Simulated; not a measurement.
# CaAl₂Ge₂ with Si on a Ge site: what is left of the bands

CaAl₂Ge₂ (space group P3̄m1) with one Ge atom replaced by Si in a supercell of 20 atoms. Each dot is a state of the changed cell, its area the share of a small-cell state at that wave vector; grey lines are the bands of the unchanged cell, joined by number, so that crossings can look like narrow gaps. Computed with r²SCAN (a plane-wave cutoff of 500 eV and 6 × 6 × 6 k-points). Zero is the Fermi level.

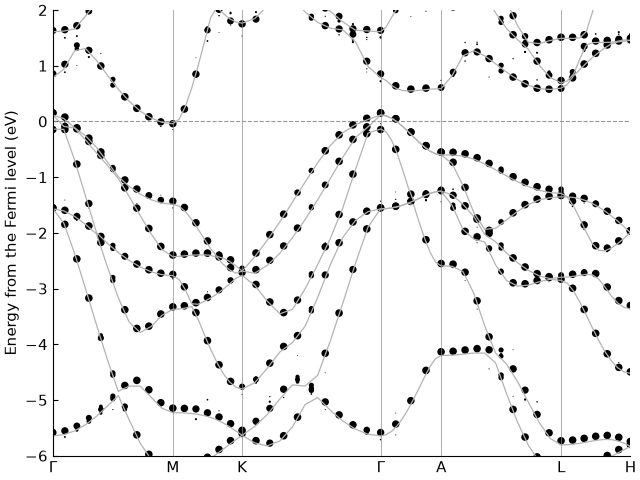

Of the filled weight down to −5.0 eV, 84 % lies in levels that hold at least 0.8 of a state, those at one energy counted together, and 11 % in fragments under 0.5. So most of the filled bands stay intact under the Si atom. The supercell holds 20 atoms, so neighbouring copies of the change are close and the picture is that of a high concentration. Spin–orbit coupling is left out.

Measured cost of the runs behind these results (r2SCAN, cutoff 500 eV), all on 2 threads of Arm Neoverse V1, shared host:

| run | formula | atoms | k-mesh | dense mesh | wall time |
| --- | --- | --- | --- | --- | --- |
| SCF, bands and DOS | CaAl2Ge2 | 5 | 12×12×6 | 18×18×8 | 64 s |
| SCF, states at listed k-points and DOS | Ca4Al8SiGe7 | 20 | 6×6×6 | – | 13 min |
